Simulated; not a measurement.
## Single-point calculation of C4H11NSi (charge +4)

The run: single-point calculation of C4H11NSi, charge +4. Method and program: RKS wPBEh/pcseg-2.

Some settings of this run were made unusual or wrong on purpose. The geometry was changed on purpose from one at this level: PBE0-D4/def2-TZVP.

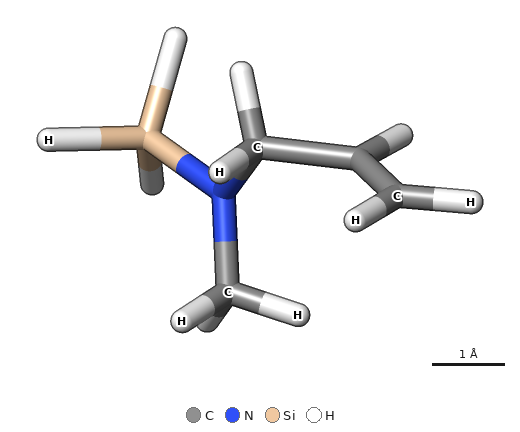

Fig. 1: The structure (stick view, seen at a tilt). Bond lengths as drawn: C–C 1.27 to 1.44 Å, C–H 1.04 to 1.06 Å, C–N 1.39 Å, H–Si 1.43 to 1.44 Å and N–Si 1.65 Å.

**Input**
```yaml
crystal:
  periodic: [false, false, false]
  atoms:
    - {symbol: C, position_ang: [-0.610233, -0.687861, -2.505541]}
    - {symbol: C, position_ang: [-0.429218, 0.196050, -1.609548]}
    - {symbol: C, position_ang: [0.595406, 0.138678, -0.603408]}
    - {symbol: N, position_ang: [0.073494, 0.203209, 0.685178]}
    - {symbol: C, position_ang: [-0.669885, -0.908189, 1.057196]}
    - {symbol: Si, position_ang: [0.766194, 1.164371, 1.832997]}
    - {symbol: H, position_ang: [-0.005148, -1.535362, -2.558881]}
    - {symbol: H, position_ang: [-1.359956, -0.597044, -3.221365]}
    - {symbol: H, position_ang: [-1.053822, 1.032247, -1.565048]}
    - {symbol: H, position_ang: [1.245890, 0.955134, -0.737900]}
    - {symbol: H, position_ang: [1.172686, -0.736253, -0.743403]}
    - {symbol: H, position_ang: [-0.086610, -1.788040, 1.100088]}
    - {symbol: H, position_ang: [-1.096588, -0.757168, 2.002931]}
    - {symbol: H, position_ang: [-1.451945, -1.078819, 0.376478]}
    - {symbol: H, position_ang: [1.933790, 0.614983, 2.465476]}
    - {symbol: H, position_ang: [1.155431, 2.384724, 1.203812]}
    - {symbol: H, position_ang: [-0.197724, 1.399052, 2.859242]}
basis:
  gaussian: {orbitals: pcseg-2, fitting: {mean_field: def2-universal-jkfit}}
total_charge: 4
hamiltonian: {xc: {name: wPBEh}}
output: {forces: true}
```

Run on 4 threads of Arm Neoverse V1, 23 GiB of memory available, shared host.

Launched with:
```bash
dft run in.yaml --threads 4 --pin off --events-out ev --progress --plain --max-ram 11315MiB
```

**Log**
```
Functional definition: wPBEh
  name "wPBEh"
  cite "Heyd, Scuseria & Ernzerhof, J. Chem. Phys. 118, 8207 (2003) doi:10.1063/1.1564060"
  cite "Krukau, Vydrov, Izmaylov & Scuseria, J. Chem. Phys. 125, 224106 (2006) doi:10.1063/1.2404663"
  cite "Heyd & Scuseria, J. Chem. Phys. 120, 7274 (2004) doi:10.1063/1.1668634"
  cite "Ernzerhof & Perdew, J. Chem. Phys. 109, 3313 (1998) doi:10.1063/1.476928"
  cite "Perdew, Burke & Ernzerhof, Phys. Rev. Lett. 77, 3865 (1996) doi:10.1103/PhysRevLett.77.3865"
  parent pbe
  parameter a = 0.25
  parameter omega = 0.11/bohr
  exchange = wpbe_x - a*pbe_x_sr(omega) + a*exact_x_sr(omega)
  correlation = pbe_c
703 factors; integrals over basis functions are off by at most 1.2e0 eV
703 factors; integrals over basis functions are off by at most 1.8e-7 eV
mean field evaluation 1: about -13516.3264 eV, gradient 1.7e2 eV
mean field evaluation 2: about -11830.6957 eV, gradient 6.4e2 eV
mean field evaluation 4: about -13563.7645 eV, gradient 1.0e2 eV
mean field evaluation 8: about -13614.6818 eV, gradient 1.3e1 eV
mean field evaluation 16: about -13615.6626 eV, gradient 4.9e-2 eV
mean field evaluation 32: about -13615.5661 eV, gradient 1.7e-1 eV
mean field -13615.66260726 eV, -500.3663717892 hartree, gradient 2.3e-5 eV, S^2 0.000000; 2 other end points of the search recorded, 0 dependent functions left out
the calculation of the forces begins
reference -13615.66265144 eV, -500.3663734128 hartree; 26, 26 occupied and 312, 312 virtual orbitals, 703 factors
Total energy: -13615.66265144 eV, -500.3663734128 hartree
Atom 0 at    -0.610233    -0.687861    -2.505541 Å, force    -0.620466    -7.317875    -8.458374 eV/Å
Atom 1 at    -0.429218     0.196050    -1.609548 Å, force     2.017011     8.456283     7.146520 eV/Å
Atom 2 at     0.595406     0.138678    -0.603408 Å, force    -2.341494    -1.009389    -0.265535 eV/Å
Atom 3 at     0.073494     0.203209     0.685178 Å, force     0.205518    -4.372161    -0.634970 eV/Å
Atom 4 at    -0.669885    -0.908189     1.057196 Å, force    -1.151998     3.124036     0.806185 eV/Å
Atom 5 at     0.766194     1.164371     1.832997 Å, force     0.214529     3.567668     2.281542 eV/Å
Atom 6 at    -0.005148    -1.535362    -2.558881 Å, force     1.158240    -1.994579    -0.564279 eV/Å
Atom 7 at    -1.359956    -0.597044    -3.221365 Å, force    -2.076890    -0.055829    -1.639172 eV/Å
Atom 8 at    -1.053822     1.032247    -1.565048 Å, force    -1.646894     1.696988     0.187260 eV/Å
Atom 9 at     1.245890     0.955134    -0.737900 Å, force     2.158037     2.590492    -1.140916 eV/Å
Atom 10 at     1.172686    -0.736253    -0.743403 Å, force     1.481040    -1.711138     0.246962 eV/Å
Atom 11 at    -0.086610    -1.788040     1.100088 Å, force     1.461737    -2.604586    -0.149852 eV/Å
Atom 12 at    -1.096588    -0.757168     2.002931 Å, force    -0.633157    -0.051280     2.162352 eV/Å
Atom 13 at    -1.451945    -1.078819     0.376478 Å, force    -1.601261    -1.095239    -1.626406 eV/Å
Atom 14 at     1.933790     0.614983     2.465476 Å, force     2.299047    -1.655676     1.075487 eV/Å
Atom 15 at     1.155431     2.384724     1.203812 Å, force     0.838656     2.104425    -1.436892 eV/Å
Atom 16 at    -0.197724     1.399052     2.859242 Å, force    -1.761657     0.327861     2.010087 eV/Å
Dipole moment:    -0.013697    -0.251024    -0.653568 e Å
```

**What the run reported**

| quantity | value |
| --- | --- |
| outcome | converged |
| total energy | −13615.6627 eV |
| SCF solution under orbital rotations | stable |
| largest force (length of the vector) | 11.254 eV/Å |
| wall time | 23 s (CPU time 84 s) |
| peak memory | 1.2 GiB |

**What went wrong**

A setting was made wrong on purpose: charge. The program still converged; that alone doesn't make its numbers results for the intended system.
